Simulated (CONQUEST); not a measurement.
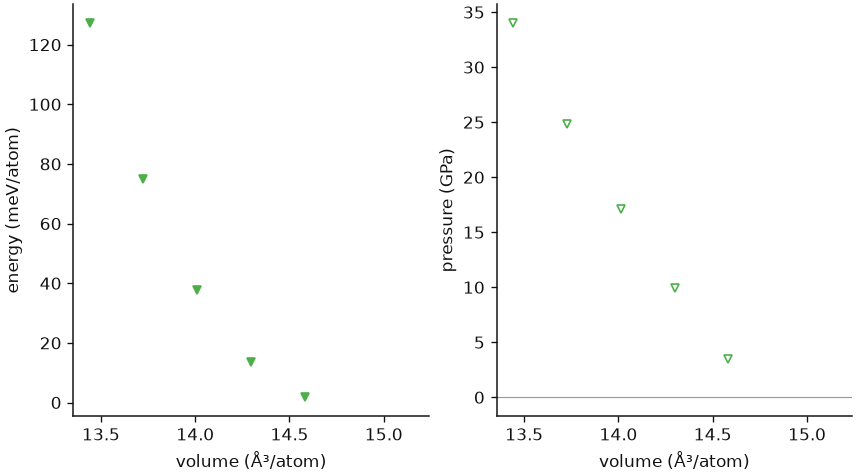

The plot gives the computed energy and pressure against volume for Tc, space group P6_3/mmc (No. 194).

Cell as given: a = 2.740 Å, b = 4.398 Å, c = 4.746 Å, α = 90.00°, β = 90.00°, γ = 90.00°; 4 atoms.

How it was computed, with CONQUEST 1.3: DFT in numerical atomic orbitals with pseudopotentials, no spin polarisation; energies at scaled volumes of the given cell, shape and fractions fixed, counted from the fit's minimum, third-order Birch-Murnaghan fit. Level: PBE.

- k mesh: 10×6×6
- occupations: Fermi–Dirac
- smearing width: 0.05 eV
- potentials: PseudoDojo NC PBE
- program settings: basis DZP, grid points 32,48,48

The points at volume 14.87 Å³/atom and 15.16 Å³/atom are left out of the plot. What values does the calculation give there?

```
volume (Å³/atom)  energy (meV/atom)  pressure (GPa)
           14.87                  1           -2.51
           15.16                 10           -7.37
```

Note: shape and atomic fractions are frozen while scaling, which makes layered, chain and framework solids too stiff.

Cost: the PBE equation of state behind this took 9.1 min on one thread of AMD EPYC 9B45 (Zen 5). The host was shared, so the time is rough.
